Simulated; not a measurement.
## Nb_Mg (0) in a 54-atom cell of MgO (Fm-3m)

How does the lattice of MgO (Fm-3m) respond to Nb_Mg at charge 0, and which states lie at the filling edge? The model is a cell of 54 host atoms with 1 Mg taken out and 1 Nb put in.

Program: an electronic-structure code. Level of theory: plane-wave PAW DFT, r2SCAN; relaxation and single points of a defect supercell. Results are calculated unless marked as measured.

### 1. The starting structure

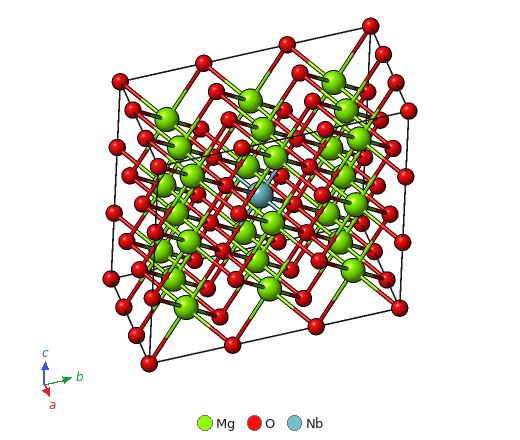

Start, viewed slightly off an axis; magnesium green, oxygen red, niobium teal. Bonds to atoms that aren't drawn are left out. Some periodic images of atoms are drawn too.

The cell holds 54 atoms: 26 Mg, 27 O and 1 Nb. Its edges and angles: a = 8.925 Å, b = 8.925 Å, c = 8.925 Å, α = 60.0°, β = 60.0°, γ = 60.0°. It derives from MgO (space group Fm-3m). Nearest the centre at fractional (0.667, 0.667, 0.333): Nb51 at 0.00 Å, O28 at 2.10 Å, O32 at 2.10 Å, O44 at 2.10 Å, O50 at 2.10 Å, O46 at 2.10 Å, O34 at 2.10 Å, Mg35 at 2.98 Å.

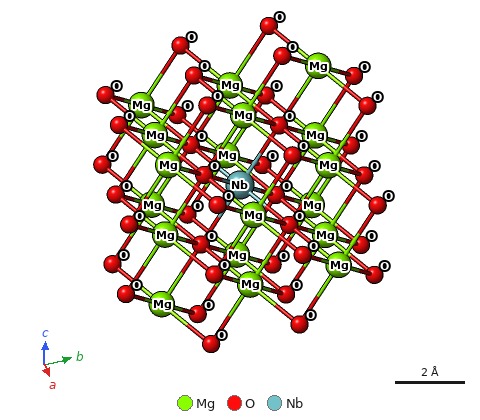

The atoms within 5 Å of the centre.

Known beforehand: the electronic dielectric constant, 3.24, and the static one, 10.37, from a response run on this crystal (DFPT, PBEsol) at that run's own cell.

The cell's shortest repeat is 8.9 Å.

The run is spin-polarised, with the moment locked to 1 μB.

### 2. Relaxation, r2SCAN

Each atom starts 0.05 Å or so off its site in a random direction: a symmetric start keeps its symmetry, and would miss off-centre moves and Jahn–Teller distortions. Forces are taken at one point at (¼, ¼, ¼). The electron count is odd, so at least one spin is unpaired; this run locks the moment at 1 μB.

Contents of q0_M1.relax/input.yaml:

```yaml
crystal:
  lattice:
    - [0.0, 6.31124291, 6.31124291]
    - [6.31124291, 0.0, 6.31124291]
    - [6.31124291, 6.31124291, 0.0]
  atoms:
    - { symbol: Mg, position: [0.0, 0.0, 0.0] }
    - { symbol: O, position: [0.16666667, 0.16666667, 0.16666667] }
    - { symbol: Mg, position: [0.0, 0.0, 0.33333333] }
    - { symbol: O, position: [0.16666667, 0.16666667, 0.5] }
    - { symbol: Mg, position: [0.0, 0.0, 0.66666667] }
    - { symbol: O, position: [0.16666667, 0.16666667, 0.83333333] }
    - { symbol: Mg, position: [0.0, 0.33333333, 0.0] }
    - { symbol: O, position: [0.16666667, 0.5, 0.16666667] }
    - { symbol: Mg, position: [0.0, 0.33333333, 0.33333333] }
    - { symbol: O, position: [0.16666667, 0.5, 0.5] }
    - { symbol: Mg, position: [0.0, 0.33333333, 0.66666667] }
    - { symbol: O, position: [0.16666667, 0.5, 0.83333333] }
    - { symbol: Mg, position: [0.0, 0.66666667, 0.0] }
    - { symbol: O, position: [0.16666667, 0.83333333, 0.16666667] }
    - { symbol: Mg, position: [0.0, 0.66666667, 0.33333333] }
    - { symbol: O, position: [0.16666667, 0.83333333, 0.5] }
    - { symbol: Mg, position: [0.0, 0.66666667, 0.66666667] }
    - { symbol: O, position: [0.16666667, 0.83333333, 0.83333333] }
    - { symbol: Mg, position: [0.33333333, 0.0, 0.0] }
    - { symbol: O, position: [0.5, 0.16666667, 0.16666667] }
    - { symbol: Mg, position: [0.33333333, 0.0, 0.33333333] }
    - { symbol: O, position: [0.5, 0.16666667, 0.5] }
    - { symbol: Mg, position: [0.33333333, 0.0, 0.66666667] }
    - { symbol: O, position: [0.5, 0.16666667, 0.83333333] }
    - { symbol: Mg, position: [0.33333333, 0.33333333, 0.0] }
    - { symbol: O, position: [0.5, 0.5, 0.16666667] }
    - { symbol: Mg, position: [0.33333333, 0.33333333, 0.33333333] }
    - { symbol: O, position: [0.5, 0.5, 0.5] }
    - { symbol: Mg, position: [0.33333333, 0.33333333, 0.66666667] }
    - { symbol: O, position: [0.5, 0.5, 0.83333333] }
    - { symbol: Mg, position: [0.33333333, 0.66666667, 0.0] }
    - { symbol: O, position: [0.5, 0.83333333, 0.16666667] }
    - { symbol: Mg, position: [0.33333333, 0.66666667, 0.33333333] }
    - { symbol: O, position: [0.5, 0.83333333, 0.5] }
    - { symbol: Mg, position: [0.33333333, 0.66666667, 0.66666667] }
    - { symbol: O, position: [0.5, 0.83333333, 0.83333333] }
    - { symbol: Mg, position: [0.66666667, 0.0, 0.0] }
    - { symbol: O, position: [0.83333333, 0.16666667, 0.16666667] }
    - { symbol: Mg, position: [0.66666667, 0.0, 0.33333333] }
    - { symbol: O, position: [0.83333333, 0.16666667, 0.5] }
    - { symbol: Mg, position: [0.66666667, 0.0, 0.66666667] }
    - { symbol: O, position: [0.83333333, 0.16666667, 0.83333333] }
    - { symbol: Mg, position: [0.66666667, 0.33333333, 0.0] }
    - { symbol: O, position: [0.83333333, 0.5, 0.16666667] }
    - { symbol: Mg, position: [0.66666667, 0.33333333, 0.33333333] }
    - { symbol: O, position: [0.83333333, 0.5, 0.5] }
    - { symbol: Mg, position: [0.66666667, 0.33333333, 0.66666667] }
    - { symbol: O, position: [0.83333333, 0.5, 0.83333333] }
    - { symbol: Mg, position: [0.66666667, 0.66666667, 0.0] }
    - { symbol: O, position: [0.83333333, 0.83333333, 0.16666667] }
    - { symbol: Nb, position: [0.66666667, 0.66666667, 0.33333333], spin: 1.0 }
    - { symbol: O, position: [0.83333333, 0.83333333, 0.5] }
    - { symbol: Mg, position: [0.66666667, 0.66666667, 0.66666667] }
    - { symbol: O, position: [0.83333333, 0.83333333, 0.83333333] }
  host:
    repeats: [3, 3, 3]
    atoms:
      - { symbol: Mg, position: [0.0, 0.0, 0.0] }
      - { symbol: O, position: [0.5, 0.5, 0.5] }
basis:
  ecutwfc: 500
  xc_grid: 2
hamiltonian:
  xc: r2scan
  pseudopotentials: { kind: paw, paw: { folder: soft_1 } }
kpoints:
  mp_grid: { grid: [1, 1, 1], shift: [0.25, 0.25, 0.25] }
magnetization:
  spin_polarized: true
  initial_magnetization: 1
  spin_locking: { lock_magnetization: hard }
scf:
  occupations: { method: fixed }
  max_iter: 80
output:
  forces: true
  charged_corrections:
    epsilon: 3.24
    static_epsilon: 10.37
    defect_position: [0.666667, 0.666667, 0.333333]
relax:
  f_tol: 0.02
  max_steps: 80
  random_displacement: { amplitude: 0.05, seed: 6485 }
checkpoint:
  write: "../q0_M1.relax.run"
  compress: false
  write_wavefunctions: true
  write_every: 100000
```

Command:

```
> dft run input.yaml --threads 4 --pin off --max-ram 15073MiB --backend cpu --events-out ev --progress --plain --runs-dir out
```

Numbers of over 12 decimals in the logs are rounded to 6 here.

The log of the run:

```text
[... repeated set-up lines and file paths are left out, and long positions are rounded to six places ...]
Warning: This run holds its total moment fixed (magnetization.spin_locking.lock_magnetization: hard) and mixes its density by anderson or broyden (scf.mixing.algorithm, typed or taken by auto). [...]
Engine: dft, aarch64-unknown-linux-gnu
Pseudopotentials: kind: paw
Pseudopotential: Mg, paw, valence charge 10, recommended cutoff 500 eV (meta_gga), soft_1/Mg.paw
Pseudopotential: O, paw, valence charge 6, recommended cutoff 500 eV (meta_gga), soft_1/O.paw
Pseudopotential: Nb, paw, valence charge 13, recommended cutoff 500 eV (meta_gga), soft_1/Nb.paw
Functional definition: r2SCAN
  parameter k0 = 0.174
  parameter k1 = 0.065
  parameter a1 = 4.9479
  exchange = r2scan_x(k0 = k0, k1 = k1, a1 = a1)
  correlation = r2scan_c
Crystal: 54 atoms, lattice volume = 502.776 Å³
Basis set: ecut = 500 eV, 12675 PW (Γ), exchange–correlation on 144×144×144 points (8 copies of the dense FFT grid, shifted against one another)
Bands: 272, of which v1, the nominal top of the filled ones, is band 218 counted from 1 (217 counted from 0)
Symmetry: 1 space group operations
k-points: 1
Non-local potential: Mg, projectors of the file, l = 0: 3, l = 1: 2, l = 2: 1
Non-local potential: O, projectors of the file, l = 0: 2, l = 1: 2, l = 2: 1
Non-local potential: Nb, projectors of the file, l = 0: 3, l = 1: 2, l = 2: 2, l = 3: 1
PAW form: soft (Blöchl's): semilocal exchange-correlation on the pseudo side does not see the compensation charge
PAW frozen core: Mg, regenerated for the run's functional (the file was generated under x = pbe(κ = 0.804, μ = 0.219515), c = pbe(β = 0.066725))
PAW frozen core: O, regenerated for the run's functional (the file was generated under x = pbe(κ = 0.804, μ = 0.219515), c = pbe(β = 0.066725))
PAW frozen core: Nb, regenerated for the run's functional (the file was generated under x = pbe(κ = 0.804, μ = 0.219515), c = pbe(β = 0.066725))
PAW one-centre angular grid: Mg, 302 points (default); XC on 224 Gauss nodes
PAW one-centre angular grid: O, 302 points (default); XC on 160 Gauss nodes
PAW one-centre angular grid: Nb, 590 points (default); XC on 160 Gauss nodes
Initial density: superposition of atomic densities (chi_scale 0.1, normalization cell, long waves kept (reshape's long-wave potential 0.07 eV rms))
Starting moments: Σ|m| = 1 μB on 1 of 54 sites
Initial wavefunctions: pseudopotential atomic-orbital guess
Functional: x = r2scan, c = r2scan; τ floored in thin density (d = 2e-4 eV/Å³)
SCF iter   1: F=—  HF=-70072.062788 eV  |F-HF|=—  |Δ(HF+E_count)|=         —  Δρ=4.04e-2 (↑4.02e-2 ↓4.04e-2)  dr2=1.72e1  dr2_τ=5.24e-1  dr2_m=1.98e-1  M=1.000 μB ∫|m|=1.202 μB  β_m=1.20  ethr=3.10e-3  ⟨swp⟩=4.5  Hψ=1614  notcnv=0  defer=104
preconditioner: auto → Resta (q_TF=auto, 2.663 Å⁻¹)  ε∞=3.2  [insulator: Δε(μ)=0.052 eV  Ē_g=16.698 eV  n_scr=168 (ndim 8)  ℏωp=24.5 eV  f_vac=0.000  ε∞_Penn≈3.2]
spin=Collinear: Resta preconditioning applied to the charge; magnetization (m = ρ↑ − ρ↓) channel mixes plain (no charge-response kernel on spin).
SCF iter   2: F=—  HF=-70078.554288 eV  |F-HF|=—  |Δ(HF+E_count)|=    6.49e0  Δρ=2.81e-2 (↑2.81e-2 ↓2.79e-2)  dr2=8.57e0  dr2_τ=9.40e-2  dr2_m=1.52e-1  M=1.000 μB ∫|m|=1.894 μB  β_m=1.20  ethr=3.10e-3  ⟨swp⟩=2.0  Hψ=890  notcnv=0  defer=105  κ⁻¹=1.0e0(r=1)
SCF iter   3: F=—  HF=-70082.316546 eV  |F-HF|=—  |Δ(HF+E_count)|=    3.76e0  Δρ=1.40e-2 (↑1.37e-2 ↓1.40e-2)  dr2=2.24e0  dr2_τ=4.15e-2  dr2_m=1.02e-1  M=1.000 μB ∫|m|=2.124 μB  β_m=1.20  ethr=1.97e-3  ⟨swp⟩=3.0  Hψ=836  notcnv=0  defer=105  κ⁻¹=3.3e-1(r=2)
SCF iter   4: F=—  HF=-70083.868212 eV  |F-HF|=—  |Δ(HF+E_count)|=    1.55e0  Δρ=6.31e-3 (↑6.31e-3 ↓5.83e-3)  dr2=3.72e-1  dr2_τ=1.11e-2  dr2_m=2.42e-2  M=1.000 μB ∫|m|=2.037 μB  β_m=1.20  ethr=5.15e-4  ⟨swp⟩=3.0  Hψ=976  notcnv=0  defer=100  κ⁻¹=7.4e-2(r=3)
SCF iter   5: F=—  HF=-70084.228272 eV  |F-HF|=—  |Δ(HF+E_count)|=   3.60e-1  Δρ=3.02e-3 (↑3.02e-3 ↓2.95e-3)  dr2=7.43e-2  dr2_τ=1.56e-3  dr2_m=2.34e-3  M=1.000 μB ∫|m|=1.990 μB  β_m=1.20  ethr=8.56e-5  ⟨swp⟩=3.0  Hψ=838  notcnv=0  defer=105  κ⁻¹=8.9e-3(r=4)
SCF iter   6: F=—  HF=-70084.260745 eV  |F-HF|=—  |Δ(HF+E_count)|=   3.25e-2  Δρ=1.52e-3 (↑1.52e-3 ↓1.50e-3)  dr2=1.97e-2  dr2_τ=4.27e-4  dr2_m=9.42e-4  M=1.000 μB ∫|m|=1.999 μB  β_m=1.20  ethr=1.71e-5  ⟨swp⟩=2.5  Hψ=970  notcnv=0  defer=105  κ⁻¹=2.4e-3(r=5)
SCF iter   7: F=—  HF=-70084.276868 eV  |F-HF|=—  |Δ(HF+E_count)|=   1.61e-2  Δρ=4.20e-4 (↑4.14e-4 ↓4.20e-4)  dr2=1.29e-3  dr2_τ=4.88e-5  dr2_m=1.37e-4  M=1.000 μB ∫|m|=2.004 μB  β_m=1.20  ethr=4.54e-6  ⟨swp⟩=3.0  Hψ=891  notcnv=0  defer=105  κ⁻¹=2.1e-4(r=6)
SCF iter   8: F=—  HF=-70084.280845 eV  |F-HF|=—  |Δ(HF+E_count)|=   3.98e-3  Δρ=2.88e-4 (↑2.76e-4 ↓2.88e-4)  dr2=4.50e-4  dr2_τ=2.14e-5  dr2_m=9.12e-5  M=1.000 μB ∫|m|=2.003 μB  β_m=1.20  ethr=2.96e-7  ⟨swp⟩=3.0  Hψ=946  notcnv=0  defer=105  κ⁻¹=3.7e-5(r=7)
SCF iter   9: F=—  HF=-70084.283057 eV  |F-HF|=—  |Δ(HF+E_count)|=   2.21e-3  Δρ=1.69e-4 (↑1.69e-4 ↓1.63e-4)  dr2=1.22e-4  dr2_τ=6.93e-6  dr2_m=6.68e-5  M=1.000 μB ∫|m|=2.003 μB  β_m=1.20  ethr=1.04e-7  ⟨swp⟩=3.5  Hψ=1111  notcnv=0  defer=105  κ⁻¹=8.4e-6(r=8)
SCF iter  10: F=—  HF=-70084.284179 eV  |F-HF|=—  |Δ(HF+E_count)|=   1.12e-3  Δρ=1.29e-4 (↑1.29e-4 ↓9.64e-5)  dr2=3.87e-5  dr2_τ=2.90e-6  dr2_m=4.35e-5  M=1.000 μB ∫|m|=2.004 μB  β_m=1.20  ethr=2.81e-8  ⟨swp⟩=4.0  Hψ=1270  notcnv=0  defer=105  κ⁻¹=2.0e-6(r=8)
SCF iter  11: F=—  HF=-70084.284664 eV  |F-HF|=—  |Δ(HF+E_count)|=   4.84e-4  Δρ=1.08e-4 (↑1.08e-4 ↓7.95e-5)  dr2=2.55e-5  dr2_τ=1.98e-6  dr2_m=3.09e-5  M=1.000 μB ∫|m|=2.005 μB  β_m=1.20  ethr=8.89e-9  ⟨swp⟩=4.0  Hψ=1219  notcnv=0  defer=105  κ⁻¹=2.7e-6(r=8)
SCF iter  12: F=—  HF=-70084.285379 eV  |F-HF|=—  |Δ(HF+E_count)|=   7.15e-4  Δρ=6.93e-5 (↑6.93e-5 ↓5.54e-5)  dr2=1.24e-5  dr2_τ=8.62e-7  dr2_m=1.32e-5  M=1.000 μB ∫|m|=2.007 μB  β_m=1.20  ethr=5.85e-9  ⟨swp⟩=4.5  Hψ=1384  notcnv=0  defer=105  κ⁻¹=6.1e-6(r=8)
SCF iter  13: F=—  HF=-70084.285704 eV  |F-HF|=—  |Δ(HF+E_count)|=   3.25e-4  Δρ=4.54e-5 (↑4.54e-5 ↓3.65e-5)  dr2=7.26e-6  dr2_τ=3.72e-7  dr2_m=4.67e-6  M=1.000 μB ∫|m|=2.008 μB  β_m=1.20  ethr=2.30e-9  ⟨swp⟩=6.0  Hψ=2009  notcnv=0  κ⁻¹=2.9e-5(r=8)
SCF iter  14: F=—  HF=-70084.285866 eV  |F-HF|=—  |Δ(HF+E_count)|=   1.62e-4  Δρ=2.18e-5 (↑2.18e-5 ↓1.76e-5)  dr2=2.89e-6  dr2_τ=8.14e-8  dr2_m=6.50e-7  M=1.000 μB ∫|m|=2.009 μB  β_m=1.20  ethr=1.67e-9  ⟨swp⟩=6.0  Hψ=2007  notcnv=0  κ⁻¹=2.4e-5(r=8)
[...]
relax step   3: F+E_penalty+E_count = -70085.48052885 eV  Δ(F+E_penalty+E_count) = +1.025e-1 eV  max|allowed force component| = 1.348e0 eV/Å  Δτ_max = 0.2000 Å  (10 SCF iters, dr2 threshold 2.67e-5 eV, rejected (line search))
relax step   4: F+E_penalty+E_count = -70085.86920626 eV  Δ(F+E_penalty+E_count) = -2.862e-1 eV  max|allowed force component| = 3.846e-1 eV/Å  Δτ_max = 0.0632 Å  (21 SCF iters, accepted)
relax step   5: F+E_penalty+E_count = -70085.90597658 eV  Δ(F+E_penalty+E_count) = -3.677e-2 eV  max|allowed force component| = 1.206e-1 eV/Å  Δτ_max = 0.0507 Å  (10 SCF iters, dr2 threshold 9.24e-6 eV, accepted)
relax step   6: F+E_penalty+E_count = -70085.91035198 eV  Δ(F+E_penalty+E_count) = -4.375e-3 eV  max|allowed force component| = 9.007e-2 eV/Å  Δτ_max = 0.0370 Å  (8 SCF iters, dr2 threshold 1.43e-6 eV, accepted)
relax step   7: F+E_penalty+E_count = -70085.91613756 eV  Δ(F+E_penalty+E_count) = -5.786e-3 eV  max|allowed force component| = 3.254e-3 eV/Å  Δτ_max = 0.0157 Å  (7 SCF iters, dr2 threshold 7.98e-7 eV, accepted)
iter 1 solved again at ethr=5.51e-11 eV; its pass at ethr=3.10e-3 eV (dr2=2.40e-7 eV) is discarded
SCF iter   1: F=—  HF=-70085.916137 eV  |F-HF|=—  |Δ(HF+E_count)|=         —  Δρ=4.70e-6 (↑4.44e-6 ↓4.70e-6)  dr2=2.39e-7  dr2_τ=6.20e-9  dr2_m=1.16e-8  M=1.000 μB ∫|m|=1.986 μB  β_m=1.20  ethr=5.51e-11  ⟨swp⟩=1.0  Hψ=1328  notcnv=0  defer=99
SCF iter   2: F=—  HF=-70085.916137 eV  |F-HF|=—  |Δ(HF+E_count)|=   1.29e-7  Δρ=3.57e-6 (↑3.57e-6 ↓3.32e-6)  dr2=1.38e-7  dr2_τ=3.08e-9  dr2_m=6.94e-9  M=1.000 μB ∫|m|=1.986 μB  β_m=1.20  ethr=5.49e-11  ⟨swp⟩=2.0  Hψ=828  notcnv=0  defer=99  κ⁻¹=1.0e0(r=1)
SCF iter   3: F=—  HF=-70085.916138 eV  |F-HF|=—  |Δ(HF+E_count)|=   1.98e-7  Δρ=1.62e-6 (↑1.62e-6 ↓1.49e-6)  dr2=2.17e-8  dr2_τ=5.80e-10  dr2_m=5.24e-9  M=1.000 μB ∫|m|=1.986 μB  β_m=1.20  ethr=2.30e-11  ⟨swp⟩=4.0  Hψ=1647  notcnv=0  κ⁻¹=9.0e-2(r=2)
SCF iter   4: F=—  HF=-70085.916138 eV  |F-HF|=—  |Δ(HF+E_count)|=   6.56e-8  Δρ=1.10e-6 (↑1.10e-6 ↓9.49e-7)  dr2=6.33e-9  dr2_τ=2.22e-10  dr2_m=3.17e-9  M=1.000 μB ∫|m|=1.986 μB  β_m=1.20  ethr=4.98e-12  ⟨swp⟩=4.0  Hψ=1486  notcnv=0  κ⁻¹=2.4e-2(r=3)
SCF iter   5: F=-70085.916138 eV  HF=-70085.916138 eV  |F-HF|=1.33e-8  |Δ(HF+E_count)|=   4.83e-8  Δρ=8.40e-7 (↑8.40e-7 ↓6.66e-7)  dr2=1.57e-9  dr2_τ=1.36e-10  dr2_m=1.99e-9  M=1.000 μB ∫|m|=1.986 μB  ethr=1.45e-12  ⟨swp⟩=4.0  Hψ=1595  notcnv=0
SCF 8 converged in 5 iterations: F = -70085.916138 eV  dr2 = 1.57e-9
relax step   8: F+E_penalty+E_count = -70085.91613782 eV  Δ(F+E_penalty+E_count) = -2.543e-7 eV  max|allowed force component| = 3.224e-3 eV/Å  Δτ_max = 0.0000 Å  (5 SCF iters, accepted)
NSCF: frozen V_eff on 1 k-points
the band table was solved once a step of the walk had ended and its energy, with any forces and stress, was formed, with the checks that follow a solve (2302 applications of the Hamiltonian). They found nothing against the state; [...]
iter 1 solved again at ethr=1.00e-12 eV; its pass at ethr=3.10e-3 eV (dr2=1.57e-9 eV) is discarded
SCF iter   1: F=—  HF=-70085.916138 eV  |F-HF|=—  |Δ(HF+E_count)|=         —  Δρ=8.40e-7 (↑8.40e-7 ↓6.66e-7)  dr2=1.57e-9  dr2_τ=1.36e-10  dr2_m=1.99e-9  M=1.000 μB ∫|m|=1.986 μB  β_m=1.20  ethr=1.00e-12  ⟨swp⟩=2.0  Hψ=1735  notcnv=0
SCF iter   2: F=-70085.916138 eV  HF=-70085.916138 eV  |F-HF|=1.15e-8  |Δ(HF+E_count)|=   1.13e-8  Δρ=7.66e-7 (↑7.66e-7 ↓6.08e-7)  dr2=1.24e-9  dr2_τ=1.10e-10  dr2_m=1.72e-9  M=1.000 μB ∫|m|=1.986 μB  ethr=1.00e-12  ⟨swp⟩=4.0  Hψ=1346  notcnv=0
SCF 9 converged in 2 iterations: F = -70085.916138 eV  dr2 = 1.24e-9
NSCF: frozen V_eff on 1 k-points
the band table was solved once a step of the walk had ended and its energy, with any forces and stress, was formed, with the checks that follow a solve (1587 applications of the Hamiltonian). They found nothing against the state; [...]
SCF converged after 2 iterations
Stability not checked: this state was not tested for a lower state beside it, because the mixer in use, unlike msr1, does not test its closes by its own steps (another_mixer; see scf.mixing.algorithm and scf.lower_state_search)
Magnetization: 1.0000 μB (218.0000 up, 217.0000 down)
Absolute magnetization: 2.0499 μB (∫|ρ↑−ρ↓|, with the PAW one-centre terms)
Spin contamination: 1.0050 ħ² per cell (⟨S²⟩ above its minimum at these occupations)
Per-site moments (μB) at R_I (Å): [(-1.0873880976695875e-5, 0.832165), (-0.000345851, 0.861063), (-3.803502303199711e-5, 0.866177), [... 51 left out ...]
Free energy (F): -70085.916138 eV
Harris-Foulkes:  -70085.916138 eV  (|F-HF|=1.15e-8)
Internal energy: -70085.916138 eV  (E = F + TS)
E sigma→0 (E₀):  -70085.916138 eV
Fermi energy:    12.631035 (↑ 12.337472, ↓ 12.631035) eV
--- Per-component energies (eV) ---
  E_band       = -8121.541801
  E_kinetic    = 6917.464948
  E_local      = -44748.756220  (includes V_loc(G=0)·N_el)
  E_nonlocal   = 6565.087619
  E_hartree    = 14881.130169
  E_xc         = -2800.727533
  E_vxc        = -4024.887907  (∫ρ·V_xc dr)
  E_paw        = -15466.328440  (= ΣΔE_a)
  E_vpaw       = -2848.500353  (= ΣTr[D̂ρ^β])
  E_aug_tail   = 0.007472  (compensation charges beyond the density's cutoff)
  E_vtau       = 255.782419  (kinetic-family band-sum trace: ∫τ·v_τ [+ j·A + Jᵃ·Aᵃ] dr)
  E_ewald      = -35432.057902
  E_core_change = -1.736250  (= ΣΔE_core)
  E_smearing   = -0.000000  (= −TS)
  E_closure    = -0.000000  (closes the sum)
  Σ components = -70085.916138   (vs F -70085.916138, Δ=0.00e0)
--- Forces (eV/Å), atoms counted from 1 ---
  atom   1  Mg    -0.00193575    -0.00077983     0.00268969
  atom   2  O      0.00034690     0.00181401    -0.00090754
  [... 25 atoms left out ...]
  atom  28  O      0.00056697     0.00039600     0.00255687
  [... 3 atoms left out ...]
  atom  32  O      0.00002109     0.00243778     0.00055096
  [... 1 atom left out ...]
  atom  34  O     -0.00264085    -0.00032694     0.00000659
  atom  35  Mg     0.00288150    -0.00015235    -0.00209149
  [... 8 atoms left out ...]
  atom  44  O      0.00256464     0.00003204     0.00067740
  [... 1 atom left out ...]
  atom  46  O     -0.00005157    -0.00265298    -0.00041542
  atom  47  Mg    -0.00012664     0.00226034    -0.00176183
  [... 2 atoms left out ...]
  atom  50  O      0.00001087    -0.00058303    -0.00267698
  atom  51  Nb     0.00051667    -0.00108898     0.00022329
  [... 1 atom left out ...]
  atom  53  Mg    -0.00086771    -0.00099952    -0.00089826
  [... 1 atom left out ...]
  max |Σ_I F_I| component: 1.87e-2 eV/Å
--- Band table (eV) ---
  k-point 0 ↑: bands = ["-66.9065", "-66.9050", "-66.9046", "-66.9044", [... 264 left out ...] "21.6378", "21.6379", "21.8301", "21.8302"]
  k-point 0 ↓: bands = ["-66.9066", "-66.9050", "-66.9047", "-66.9045", [... 264 left out ...] "21.6705", "21.6706", "21.8492", "21.8651"]
--- Relaxed structure (8 steps of the walk, 7 accepted, 0 SCFs on fresh bases) ---
  F+E_penalty+E_count = -70085.91613782 eV   max|allowed force component| = 3.224e-3 eV/Å
  atoms:
    - { symbol: Mg, position: [0.001719, 0.001200, -0.002149] }
    - { symbol: O, position: [0.167187, 0.166689, 0.165904] }
    [... 25 atoms left out ...]
    - { symbol: O, position: [0.492501, 0.491962, 0.510590] }
    [... 3 atoms left out ...]
    - { symbol: O, position: [0.492495, 0.844561, 0.158008] }
    [... 1 atom left out ...]
    - { symbol: O, position: [0.489325, 0.841400, 0.507418] }
    - { symbol: Mg, position: [0.331114, 0.666682, 0.668799] }
    [... 8 atoms left out ...]
    - { symbol: O, position: [0.845065, 0.491970, 0.158022] }
    [... 1 atom left out ...]
    - { symbol: O, position: [0.841912, 0.488802, 0.507426] }
    - { symbol: Mg, position: [0.667205, 0.330585, 0.668800] }
    [... 2 atoms left out ...]
    - { symbol: O, position: [0.841900, 0.841397, 0.154845] }
    - { symbol: Nb, position: [0.667199, 0.666678, 0.332727] }
    [... 1 atom left out ...]
    - { symbol: Mg, position: [0.666870, 0.666346, 0.667412] }
    [... 1 atom left out ...]
```

Run time: 4.9 min. Hardware: 4 threads of Arm Neoverse V1, shared host; peak memory 2.5 GiB.

[end of part 1 of 2]

[Logs are printed without paths, hosts, clocks, repeated set-up lines and the standing remarks that a program may print on its own settings, such as how far it seeks lower states.]

[Hosts, paths, dates, database ids (printed as entryN), source tags and the programs' standing remarks are cut or masked in the printed files.]

[A defect's name tells the site on which it was built; relaxed atoms can leave that site.]

[For some hosts the program warned that the k-mesh of the response run may be too coarse for force constants and the static dielectric constant; such warnings are not shown here.]
